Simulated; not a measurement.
# Infrared lines of CaC₂

CaC₂ in the tetragonal space group I4/mmm, with a = 3.820 Å and c = 6.338 Å. Zone-centre modes computed with PBEsol by linear response (a plane-wave cutoff of 420 eV and 10 × 10 × 10 k-points), at the computed lattice constants. Each line is drawn with a width of 10 cm⁻¹, chosen for the plot; the lines are those of transverse modes, and the longitudinal ones of polar modes lie higher.

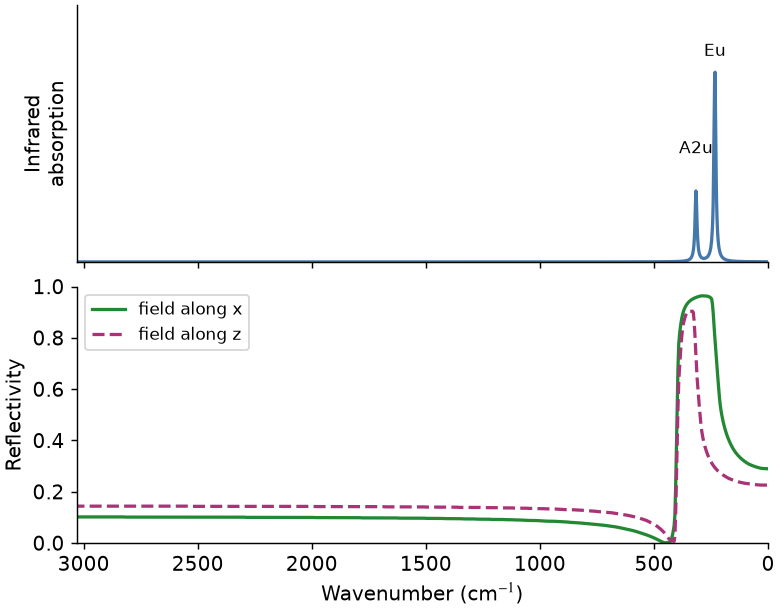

## Questions

1. At which wavenumber is the strongest infrared line?
2. How many lines does the infrared spectrum show, counting those above 3 % of the strongest?

## Answers

1. 233.1 cm⁻¹.
2. Two, although there are 6 optical modes at the zone centre.

```
frequency (cm⁻¹)  modes  symmetry  infrared (strongest = 100)
           233.1      2        Eu                         100
           304.6      2        Eg                           0
           316.0      1       A2u                          37
          1861.6      1       A1g                           0
```

With the field along x more than 80 % of the light is reflected from about 235 to 390 cm⁻¹: the reststrahlen band. The reflectivity treats each mode as an oscillator whose damping is assumed to be 2 % of its frequency. Away from the zone centre this structure has imaginary frequencies with PBEsol, so it isn't stable at this level.

The structure is taken as given: this run doesn't tell whether it is the form that the compound takes at room conditions.

Run time: 47 s on 4 threads of Arm Neoverse V1, shared host (DFPT phonons, PBEsol, CaC2, 3 atoms, k-mesh 10×10×10, cutoff 420 eV).
